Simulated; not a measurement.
**Monolayer Al2ZnS4: surface electronic structure**

Wanted: the bands by layer, the work function or ionisation potential, and valence spectra of monolayer Al2ZnS4.

Program: an electronic-structure code. Level of theory: DFT, PBEsol, plane-wave PAW, default files, scalar-relativistic. Results are calculated unless marked as measured.

### Step 1. The starting structure

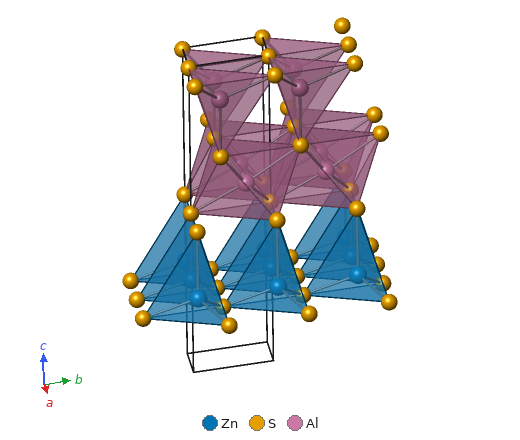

The cell as given, slightly off an axis (zinc blue, sulfur orange, aluminium pink). 2×2×1 cells are drawn. Bonds to atoms that aren't drawn are left out. Some periodic images of atoms are drawn too.

### Step 2. The crystal that the slab is cut from

The crystal itself, as given and without relaxation, is the reference for what the surface changes.

The input, input.yaml:

```yaml
crystal:
  lattice:
    - [3.6848735724, 0.0, 0.0]
    - [-1.8424367862, 3.1911941234, 0.0]
    - [0.0, 0.0, 11.95318]
  atoms:
    - { symbol: Zn, position: [0.0, 0.0, 0.303472] }
    - { symbol: S, position: [0.6666666667, 0.3333333333, 0.242865] }
    - { symbol: S, position: [0.6666666667, 0.3333333333, 0.732952] }
    - { symbol: S, position: [0.0, 0.0, 0.52036] }
    - { symbol: S, position: [0.0, 0.0, 0.995564] }
    - { symbol: Al, position: [0.3333333333, 0.6666666667, 0.615622] }
    - { symbol: Al, position: [0.6666666667, 0.3333333333, 0.921165] }
kpoints:
  mp_grid: { grid: [6, 6, 2] }
scf:
  occupations: { method: fermi_dirac, width: 0.02 }
  n_extra_bands: 4
hamiltonian:
  xc: pbesol
  pseudopotentials: { kind: paw }
output:
  forces: true
  stress: true
```

Started as:

```sh
$ dft run input.yaml --threads 2 --pin off --max-ram 4096MiB --backend cpu --events-out ev --progress --plain --runs-dir out
```

Numbers of over 12 decimals in the logs are rounded to 6 here.

Log:

```text
scf.n_extra_bands = 4 over 21 filled bands (N_el = 42.0): the run solves 25 bands
Engine: dft, aarch64-unknown-linux-gnu
Pseudopotentials: kind: paw
Pseudopotential: Zn, paw, valence charge 12, recommended cutoff 420 eV (normal), Zn.paw
Pseudopotential: S, paw, valence charge 6, recommended cutoff 420 eV (normal), S.paw
Pseudopotential: Al, paw, valence charge 3, recommended cutoff 420 eV (normal), Al.paw
Functional definition: PBEsol
  exchange = pbesol_x
  correlation = pbesol_c
Crystal: 7 atoms, lattice volume = 140.559 Å³
Basis set: ecut = 420 eV, 2751 PW (Γ), exchange–correlation on 50×50×160 points (8 copies of the dense FFT grid, shifted against one another)
Bands: 25, of which v1, the nominal top of the filled ones, is band 21 counted from 1 (20 counted from 0)
Symmetry: 6 space group operations
Space group: P3m1 (ITA 156), of the structure as read, at distance tolerance 5.2e-5 Å
k-points: 14 of 72 (time reversal used)
Non-local potential: Zn, projectors of the file, l = 0: 2, l = 1: 2, l = 2: 3, l = 3: 1
Non-local potential: S, projectors of the file, l = 0: 2, l = 1: 2, l = 2: 2
Non-local potential: Al, projectors of the file, l = 0: 2, l = 1: 2, l = 2: 1
PAW form: soft (Blöchl's): semilocal exchange-correlation on the pseudo side does not see the compensation charge
PAW frozen core: Zn, regenerated for the run's functional, and the local potential with it (the file was generated under x = pbe(κ = 0.804, μ = 0.219515), c = pbe(β = 0.066725))
PAW frozen core: S, regenerated for the run's functional, and the local potential with it (the file was generated under x = pbe(κ = 0.804, μ = 0.219515), c = pbe(β = 0.066725))
PAW frozen core: Al, regenerated for the run's functional, and the local potential with it (the file was generated under x = pbe(κ = 0.804, μ = 0.219515), c = pbe(β = 0.066725))
PAW one-centre angular grid: Zn, 590 points (default); XC on 64 Gauss nodes
PAW one-centre angular grid: S, 110 points (default); XC on 64 Gauss nodes
PAW one-centre angular grid: Al, 110 points (default); XC on 64 Gauss nodes
Initial density: superposition of atomic densities (neutral atoms: chi_scale 0, normalization atom), corrected by the library's trained network
Initial wavefunctions: pseudopotential atomic-orbital guess
Functional: x = pbesol(κ = 0.804, μ = 0.123457), c = pbesol(β = 0.046)
SCF iter   1: F=—  HF=-7876.081313 eV  |F-HF|=—  |Δ(HF+E_count)|=         —  Δρ=3.93e-3  dr2=6.12e-2  ethr=1.77e-3  ⟨swp⟩=7.5  Hψ=1892  notcnv=0
preconditioner: auto → Resta (q_TF=auto, 2.231 Å⁻¹)  ε∞=6.3  [insulator: Δε(μ)=0.663 eV  Ē_g=8.809 eV  σ=0.020 eV  W_gap=1.00  n_scr=26 (ndim 8)  ℏωp=20.3 eV  f_vac=0.007  D(μ)=0.00/eV (n_scr^D=0)  ε∞_Penn≈6.3]
SCF iter   2: F=—  HF=-7876.068748 eV  |F-HF|=—  |Δ(HF+E_count)|=   1.26e-2  Δρ=1.87e-3  dr2=1.84e-2  ethr=1.46e-4  ⟨swp⟩=2.2  Hψ=578  notcnv=0
SCF iter   3: F=—  HF=-7876.063952 eV  |F-HF|=—  |Δ(HF+E_count)|=   4.80e-3  Δρ=1.08e-3  dr2=2.17e-3  ethr=4.37e-5  ⟨swp⟩=3.4  Hψ=657  notcnv=0
SCF iter   4: F=—  HF=-7876.063425 eV  |F-HF|=—  |Δ(HF+E_count)|=   5.27e-4  Δρ=6.91e-4  dr2=7.36e-4  ethr=5.16e-6  ⟨swp⟩=2.0  Hψ=694  notcnv=0
SCF iter   5: F=—  HF=-7876.063141 eV  |F-HF|=—  |Δ(HF+E_count)|=   2.84e-4  Δρ=1.50e-4  dr2=4.73e-5  ethr=1.75e-6  ⟨swp⟩=2.0  Hψ=577  notcnv=0
SCF iter   6: F=—  HF=-7876.062997 eV  |F-HF|=—  |Δ(HF+E_count)|=   1.44e-4  Δρ=4.01e-5  dr2=4.61e-6  ethr=1.13e-7  ⟨swp⟩=2.6  Hψ=598  notcnv=0
SCF iter   7: F=—  HF=-7876.062998 eV  |F-HF|=—  |Δ(HF+E_count)|=   1.39e-6  Δρ=1.19e-5  dr2=3.19e-7  ethr=1.10e-8  ⟨swp⟩=2.1  Hψ=531  notcnv=0
SCF iter   8: F=-7876.062998 eV  HF=-7876.062998 eV  |F-HF|=3.15e-9  |Δ(HF+E_count)|=   2.82e-7  Δρ=3.35e-6  dr2=2.06e-8  ethr=2.38e-10  ⟨swp⟩=4.9  Hψ=1334  notcnv=0
SCF 1 converged in 8 iterations: F = -7876.062998 eV  dr2 = 2.06e-8
  greatest PAW one-centre occupation: 0.983 electrons in one spin orbital (limit 2), on the Zn atom at site 0 (counted from 0), in its partial waves of l = 2
SCF converged after 8 iterations
Free energy (F): -7876.062998 eV
Harris-Foulkes:  -7876.062998 eV  (|F-HF|=3.15e-9)
Internal energy: -7876.062994 eV  (E = F + TS)
E sigma→0 (E₀):  -7876.062996 eV
Entropy (-TS):   -0.000004 eV (-0.001 meV/atom)
Fermi energy:    6.596167 eV
--- Per-component energies (eV) ---
  E_band       = -2.248792
  E_kinetic    = 605.418924
  E_local      = -3220.296216  (includes V_loc(G=0)·N_el)
  E_nonlocal   = 748.277650
  E_hartree    = 1373.618025
  E_xc         = -599.461775
  E_vxc        = -461.101380  (∫ρ·V_xc dr)
  E_paw        = -5036.043957  (= ΣΔE_a)
  E_vpaw       = -421.779523  (= ΣTr[D̂ρ^β])
  E_aug_tail   = -0.000367  (compensation charges beyond the density's cutoff)
  E_ewald      = -1748.658709
  E_core_change = 1.083430  (= ΣΔE_core)
  E_smearing   = -0.000004  (= −TS)
  E_closure    = -0.000000  (closes the sum)
  Σ components = -7876.062998   (vs F -7876.062998, Δ=0.00e0)
--- Forces (eV/Å), atoms counted from 1 ---
  atom   1  Zn     0.00000000    -0.00000000    -0.06798431
  atom   2  S      0.00000000     0.00000000     0.15765424
  atom   3  S     -0.00000000     0.00000000    -0.06504259
  atom   4  S      0.00000000     0.00000000    -0.00447003
  atom   5  S     -0.00000000    -0.00000000    -0.03860197
  atom   6  Al     0.00000000    -0.00000000     0.04147889
  atom   7  Al     0.00000000     0.00000000    -0.02302378
  max |Σ_I F_I| component: 1.04e-5 eV/Å
--- Stress (GPa, compression-positive) ---
       -2.509547       0.000000       0.000000
        0.000000      -2.509547      -0.000000
       -0.000000      -0.000000      -2.213448
  P = ⅓ Tr σ = -2.4108 GPa (-24.108 kbar)
```

Wall time 2.6 s (2 threads of Arm Neoverse V2, shared host); peak memory 0.35 GiB; 4.6 s of CPU time.

Reading the cycles: dr2 is the Hartree energy of the density residual (eV), the measure of convergence; HF is the Harris–Foulkes estimate of the energy, which meets the free energy F at convergence.

This step gave:

```yaml
free_energy: -7876.0630 eV
fermi_energy: 6.596 eV
gap_by_band_count: 0.3678 eV
symmetry_operations: 6
pressure: -2.411 GPa
```

The largest force, 0.16 eV/Å, shows that the atoms would still move at this level, mesh and basis. At -2.4 GPa the cell is away from the equilibrium volume of this level: left free, it would shrink.

### Step 3. Relaxation

System of this step: Al2ZnS4. The cell holds 7 atoms: 4 S, 2 Al and 1 Zn. Its edges and angles: a = 3.685 Å, b = 3.685 Å, c = 23.997 Å, α = 90.0°, β = 90.0°, γ = 120.0°. It derives from Al2ZnS4. How the cell was made: sheets cut from a layered crystal; 1 sheet. Regions: L1, 1 atom (1 S); L2, 1 atom (1 Al); L3, 1 atom (1 S); in, 2 atoms (1 Al and 1 S); rest, 2 atoms (1 Zn and 1 S). Vacuum lies along c.

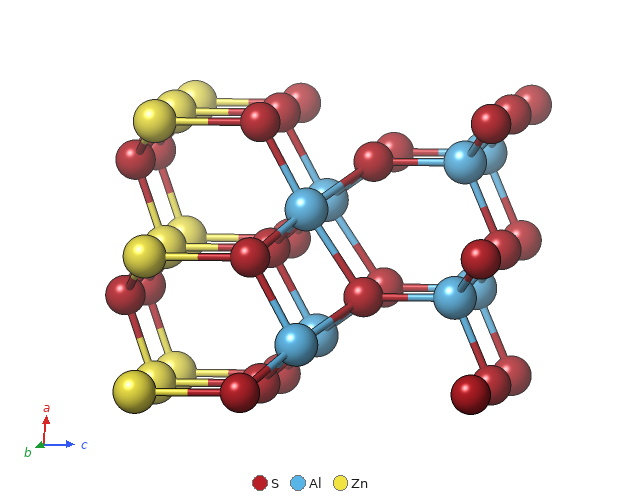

The cell of this step (sulfur red, aluminium blue, zinc yellow). Bonds to atoms that aren't drawn are left out. 2×2×1 cells are drawn. Some periodic images of atoms are drawn too.

The cut or typed positions aren't at rest, and spectra shift with geometry, so the relaxation comes first. A dipole correction cancels the field between unlike faces. A dispersion term is on.

The input, input.yaml:

```yaml
crystal:
  lattice:
    - [3.684873572, 0.0, 0.0]
    - [-1.842436786, 3.191194123, 0.0]
    - [0.0, 0.0, 23.9971466328]
  atoms:
    - { symbol: S, position: [0.0, 0.0, 0.687462842] }
    - { symbol: Al, position: [0.666666667, 0.333333333, 0.650404076] }
    - { symbol: S, position: [0.666666667, 0.333333333, 0.556653603] }
    - { symbol: Al, position: [0.333333333, 0.666666667, 0.498210546] }
    - { symbol: S, position: [0.0, 0.0, 0.450759744] }
    - { symbol: Zn, position: [0.0, 0.0, 0.342726013] }
    - { symbol: S, position: [0.666666667, 0.333333333, 0.312537158] }
kpoints:
  mp_grid: { grid: [6, 6, 1] }
scf:
  occupations: { method: fermi_dirac, width: 0.02 }
  n_extra_bands: 8
hamiltonian:
  xc: pbesol
  pseudopotentials: { kind: paw }
  dispersion: d3bj
output:
  forces: true
  write_potential: true
  volumetric_format: []
efield:
  axis: 3
  dipole_correction: true
relax:
  f_tol: 0.03
  max_steps: 45
```

Log:

```text
[...]
Crystal: 7 atoms, lattice volume = 282.186 Å³
Basis set: ecut = 420 eV, 5517 PW (Γ), exchange–correlation on 50×50×324 points (8 copies of the dense FFT grid, shifted against one another)
Bands: 29, of which v1, the nominal top of the filled ones, is band 21 counted from 1 (20 counted from 0)
Symmetry: 6 space group operations
[...]
k-points: 7 of 36 (time reversal used)
[...]
SCF iter   1: F=—  HF=-7877.246010 eV  |F-HF|=—  |Δ(HF+E_count)|=         —  Δρ=3.91e-3  dr2=1.22e0  ethr=1.77e-3  p=0.179 e·Å  D=1.15e-1 V/Å  ΔV_dip=-2.76 eV  dr2_dipole=6.93e-1  V_vac-E_F(+/−)=3.60/6.36 eV  ⟨swp⟩=10.3  Hψ=1334  notcnv=0
efield: sawtooth ramp at fractional position 0.9500 (placed from the atoms, in the widest stretch of the axis that holds none; the zero of the levels goes with the place), width 0.1000; the density the first Hamiltonian is built on has a dipole p = 0.179 e·Å; the dipole correction subtracts the counter field D = 1.15e-1 V/Å, which shifts the + side's vacuum level by -2.76 eV against the − side's; the planar-averaged density in the ramp window peaks in size at 6.1e-5 e/Å³
[...]
SCF iter   2: F=—  HF=-7879.212951 eV  |F-HF|=—  |Δ(HF+E_count)|=    1.97e0  Δρ=3.82e-2  dr2=1.26e2  ethr=1.77e-3  p=0.415 e·Å  D=2.66e-1 V/Å  ΔV_dip=-6.39 eV  dr2_dipole=8.07e1  V_vac-E_F(+/−)=1.48/7.87 eV  ⟨swp⟩=3.0  Hψ=341  notcnv=0  defer=17  recentre
[...]
SCF iter  12: F=-7877.155232 eV  HF=-7877.155240 eV  |F-HF|=7.42e-6  |Δ(HF+E_count)|=   1.12e-5  Δρ=1.12e-5  dr2=4.88e-6  ethr=5.36e-8  p=0.226 e·Å  D=1.45e-1 V/Å  ΔV_dip=-3.49 eV  dr2_dipole=2.76e-6  V_vac-E_F(+/−)=3.32/6.80 eV  ⟨swp⟩=11.4  Hψ=1819  notcnv=0
SCF 1 converged in 12 iterations: F = -7877.155232 eV  dr2 = 4.88e-6
[...]
relax step   1: F+E_penalty+E_count = -7877.15523234 eV  Δ(F+E_penalty+E_count) = +0.000e0 eV  max|allowed force component| = 5.835e-1 eV/Å  Δτ_max = 0.0000 Å  (12 SCF iters, dr2 threshold 2.25e-5 eV, accepted)
[...]
iter 1 solved again at ethr=7.17e-5 eV; its pass at ethr=3.10e-3 eV (dr2=3.01e-2 eV) is discarded
SCF iter   1: F=—  HF=-7877.202537 eV  |F-HF|=—  |Δ(HF+E_count)|=         —  Δρ=3.45e-3  dr2=3.08e-2  ethr=7.17e-5  p=0.226 e·Å  D=1.45e-1 V/Å  ΔV_dip=-3.49 eV  dr2_dipole=2.05e-3  V_vac-E_F(+/−)=3.29/6.78 eV  ⟨swp⟩=2.4  Hψ=1044  notcnv=0  defer=17
efield: sawtooth ramp at fractional position 0.9500 (handed on by an earlier solve), width 0.1000; the density the first Hamiltonian is built on has a dipole p = 0.226 e·Å; the dipole correction subtracts the counter field D = 1.45e-1 V/Å, which shifts the + side's vacuum level by -3.49 eV against the − side's; the planar-averaged density in the ramp window peaks in size at 3.3e-6 e/Å³
[...]
SCF iter   2: F=—  HF=-7877.199215 eV  |F-HF|=—  |Δ(HF+E_count)|=   3.32e-3  Δρ=1.16e-3  dr2=1.37e-2  ethr=7.17e-5  p=0.219 e·Å  D=1.41e-1 V/Å  ΔV_dip=-3.38 eV  dr2_dipole=1.21e-3  V_vac-E_F(+/−)=3.29/6.66 eV  ⟨swp⟩=2.4  Hψ=355  notcnv=0  defer=17
[...]
SCF iter   6: F=-7877.196389 eV  HF=-7877.196395 eV  |F-HF|=6.04e-6  |Δ(HF+E_count)|=   1.48e-5  Δρ=2.12e-5  dr2=6.92e-6  ethr=5.07e-8  p=0.226 e·Å  D=1.45e-1 V/Å  ΔV_dip=-3.48 eV  dr2_dipole=4.74e-7  V_vac-E_F(+/−)=3.31/6.80 eV  ⟨swp⟩=12.9  Hψ=2067  notcnv=0
SCF 2 converged in 6 iterations: F = -7877.196389 eV  dr2 = 6.92e-6
relax step   2: F+E_penalty+E_count = -7877.19638866 eV  Δ(F+E_penalty+E_count) = -4.116e-2 eV  max|allowed force component| = 3.327e-1 eV/Å  Δτ_max = 0.1220 Å  (6 SCF iters, dr2 threshold 2.13e-5 eV, accepted)
SCF iter   1: F=—  HF=-7877.208683 eV  |F-HF|=—  |Δ(HF+E_count)|=         —  Δρ=1.14e-3  dr2=7.55e-3  ethr=7.67e-5  p=0.226 e·Å  D=1.45e-1 V/Å  ΔV_dip=-3.48 eV  dr2_dipole=2.30e-3  V_vac-E_F(+/−)=3.30/6.79 eV  ⟨swp⟩=4.1  Hψ=589  notcnv=0  defer=17
[...]
SCF iter   7: F=-7877.207043 eV  HF=-7877.207047 eV  |F-HF|=4.01e-6  |Δ(HF+E_count)|=   6.65e-6  Δρ=2.76e-5  dr2=4.33e-6  ethr=1.65e-8  p=0.217 e·Å  D=1.39e-1 V/Å  ΔV_dip=-3.33 eV  dr2_dipole=6.32e-7  V_vac-E_F(+/−)=3.33/6.66 eV  ⟨swp⟩=10.7  Hψ=1891  notcnv=0
SCF 3 converged in 7 iterations: F = -7877.207043 eV  dr2 = 4.33e-6
relax step   3: F+E_penalty+E_count = -7877.20704329 eV  Δ(F+E_penalty+E_count) = -1.065e-2 eV  max|allowed force component| = 8.629e-2 eV/Å  Δτ_max = 0.0528 Å  (7 SCF iters, dr2 threshold 6.92e-6 eV, accepted)
[...]
relax step   4: F+E_penalty+E_count = -7877.20803213 eV  Δ(F+E_penalty+E_count) = -9.888e-4 eV  max|allowed force component| = 4.352e-2 eV/Å  Δτ_max = 0.0142 Å  (8 SCF iters, accepted)
SCF iter   1: F=—  HF=-7877.208447 eV  |F-HF|=—  |Δ(HF+E_count)|=         —  Δρ=3.12e-4  dr2=5.03e-4  ethr=1.96e-5  p=0.213 e·Å  D=1.37e-1 V/Å  ΔV_dip=-3.28 eV  dr2_dipole=1.56e-4  V_vac-E_F(+/−)=3.33/6.61 eV  ⟨swp⟩=3.1  Hψ=525  notcnv=0  defer=17
[...]
SCF iter   8: F=-7877.208419 eV  HF=-7877.208419 eV  |F-HF|=1.51e-8  |Δ(HF+E_count)|=   6.42e-8  Δρ=2.31e-6  dr2=1.78e-8  ethr=2.38e-10  p=0.211 e·Å  D=1.35e-1 V/Å  ΔV_dip=-3.24 eV  dr2_dipole=1.37e-11  V_vac-E_F(+/−)=3.33/6.57 eV  ⟨swp⟩=10.0  Hψ=1479  notcnv=0
SCF 5 converged in 8 iterations: F = -7877.208419 eV  dr2 = 1.78e-8
relax step   5: F+E_penalty+E_count = -7877.20841905 eV  Δ(F+E_penalty+E_count) = -3.869e-4 eV  max|allowed force component| = 5.813e-3 eV/Å  Δτ_max = 0.0151 Å  (8 SCF iters, accepted)
NSCF: frozen V_eff on 7 k-points
the band table was solved once a step of the walk had ended and its energy, with any forces and stress, was formed, with the checks that follow a solve (1441 applications of the Hamiltonian). They found nothing against the state; the energy, forces and stress were not computed again (output.eigenvalues in the input reference)
WARN: The input density's exchange-correlation potential varies sharply where the density is thin. Do not read a vacuum level from v_tot or v_xc, or from such a field of the output density. On a cell that repeats whose density bears no net charge and no dipole along the vacuum's axis use v_es (v_loc + v_h of the components); under efield.dipole_correction with no amplitude use v_es + v_field, which holds any external [...]
SCF converged after 8 iterations
Free energy (F): -7877.208419 eV
[...]
Internal energy: -7877.206272 eV  (E = F + TS)
E sigma→0 (E₀):  -7877.207346 eV
Entropy (-TS):   -0.002147 eV (-0.307 meV/atom)
Fermi energy:    0.782443 eV
Dipole field:    D = 0.135128 V/Å  (p = 0.210726 e·Å, saw-weighted, corrected)
Work function:   Φ+ = 3.3281 eV   Φ− = 6.5708 eV
Levels:          The Fermi level and band energies are counted from a zero that moves with the ramp; work functions are not
[...]
--- Forces (eV/Å), atoms counted from 1 ---
  atom   1  S      0.00000000     0.00000000    -0.00331109
  atom   2  Al     0.00000000    -0.00000000     0.00581377
  atom   3  S      0.00000000     0.00000000    -0.00261430
  atom   4  Al     0.00000000     0.00000000    -0.00256999
  atom   5  S      0.00000000    -0.00000000     0.00438813
  atom   6  Zn     0.00000000     0.00000000    -0.00341955
  atom   7  S      0.00000000    -0.00000000     0.00171914
  max |Σ_I F_I| component: 6.10e-6 eV/Å
--- Band table (eV; the first three rows and the last of 7) ---
  k-point 0: bands = [... 17 lower, -1.9092, -0.4786, 0.9149, 0.9149, 0.9812, 2.2754, 2.6691, 3.4385, ... 4 higher]
  k-point 1: bands = [... 17 lower, -1.8136, -0.5414, -0.2974, 0.4678, 1.8127, 2.5628, 3.0203, 3.8415, ... 4 higher]
  k-point 2: bands = [... 17 lower, -2.1158, -1.9759, -0.2850, -0.1632, 1.1344, 1.6869, 2.8332, 3.9780, ... 4 higher]
  k-point 6: bands = [... 17 lower, -3.1839, -2.3933, -1.7631, 0.1070, 1.6361, 3.0669, 4.0334, 4.1498, ... 4 higher]
--- Relaxed structure (5 steps of the walk, 5 accepted, 0 SCFs on fresh bases) ---
  F+E_penalty+E_count = -7877.20841905 eV   max|allowed force component| = 5.813e-3 eV/Å
  atoms:
    - { symbol: S, position: [4.342709108838088e-17, -3.7007434145555414e-17, 0.684731] }
    - { symbol: Al, position: [0.666667, 0.333333, 0.646731] }
    - { symbol: S, position: [0.666667, 0.333333, 0.555095] }
    - { symbol: Al, position: [0.333333, 0.666667, 0.496785] }
    - { symbol: S, position: [4.342709108838088e-17, -3.7007434145555414e-17, 0.451376] }
    - { symbol: Zn, position: [4.342709108838088e-17, -3.7007434145555414e-17, 0.344714] }
    - { symbol: S, position: [0.666667, 0.333333, 0.319323] }
```

The job ended after 12 s (2 threads; peak memory 0.46 GiB).

Step by step:

| step | energy less that of the first step (eV) | largest force component (eV/Å) |
| --- | --- | --- |
| 1 | 0.0000 | 0.5835 |
| 2 | -0.0412 | 0.3327 |
| 3 | -0.0518 | 0.0863 |
| 4 | -0.0528 | 0.0435 |
| 5 | -0.0532 | 0.0058 |

The run keeps the 6 symmetry operations that it works with, so distortions that break them were not tested.

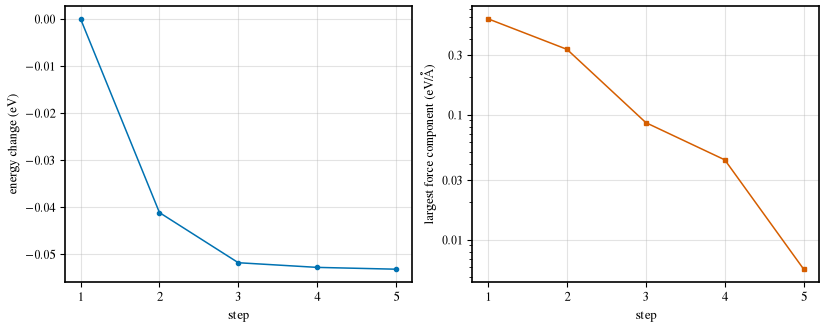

Energy and largest force along the relaxation.

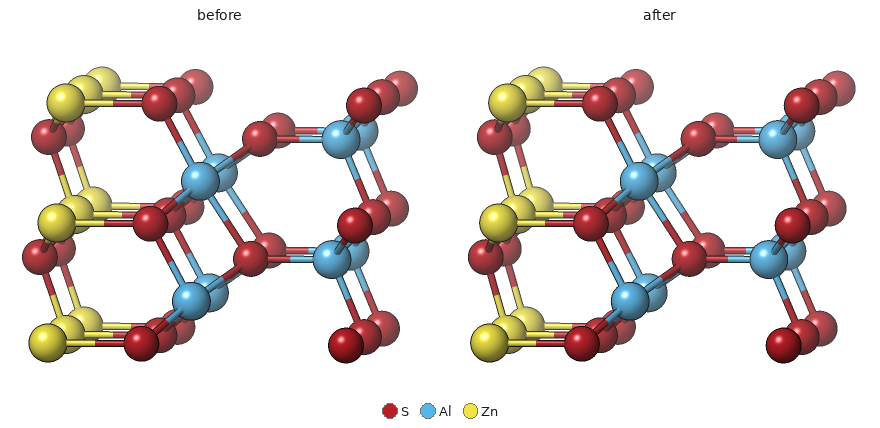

The structure before and after the relaxation, drawn at the same scale. Bonds to atoms that aren't drawn are left out.

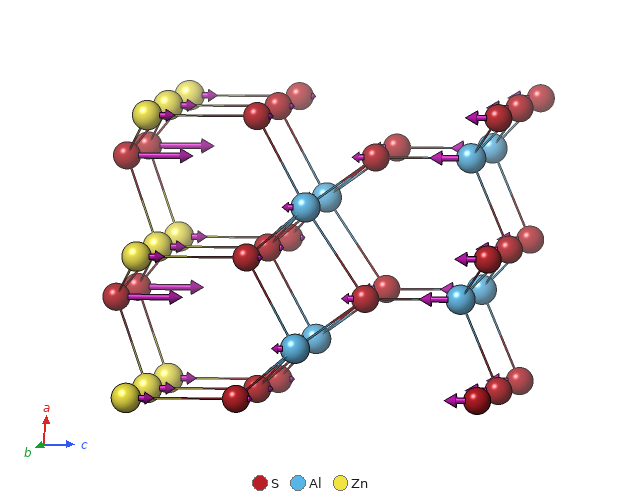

Displacements in the relaxation, exaggerated; the longest in the cell stands for 0.16 Å. Bonds to atoms that aren't drawn are left out. 2×2×1 cells are drawn. Some periodic images of atoms are drawn too.

The atoms that moved most (Å):

```csv
atom,dx,dy,dz,length
S7,0.000,0.000,0.163,0.163
Al2,0.000,0.000,-0.088,0.088
S1,0.000,0.000,-0.066,0.066
Zn6,0.000,0.000,0.048,0.048
S3,0.000,0.000,-0.037,0.037
Al4,0.000,0.000,-0.034,0.034
S5,0.000,0.000,0.015,0.015
```

This step gave:

```yaml
free_energy: -7877.2084 eV
energy_at_zero_smearing: -7877.2073 eV
smearing_term_ts: 0.002147 eV
fermi_energy: 0.7824 eV
work_function_upper_face: 3.328 eV
work_function_lower_face: 6.571 eV
```

The relaxation ends 7.6 meV an atom lower, with a largest force component of 0.0058 eV/Å.

[end of part 1 of 3]

[Logs are printed without paths, hosts, clocks, repeated set-up lines and the standing remarks that a program may print on its own settings, such as how far it seeks lower states.]

[Hosts, paths, dates, database ids (printed as entryN), source tags and the programs' standing remarks are cut or masked in the printed files.]

[Maps of the electrostatic potential energy from the program leave out the sawtooth potential of an applied field or a dipole correction, so their vacuum need not be flat; work functions include it.]
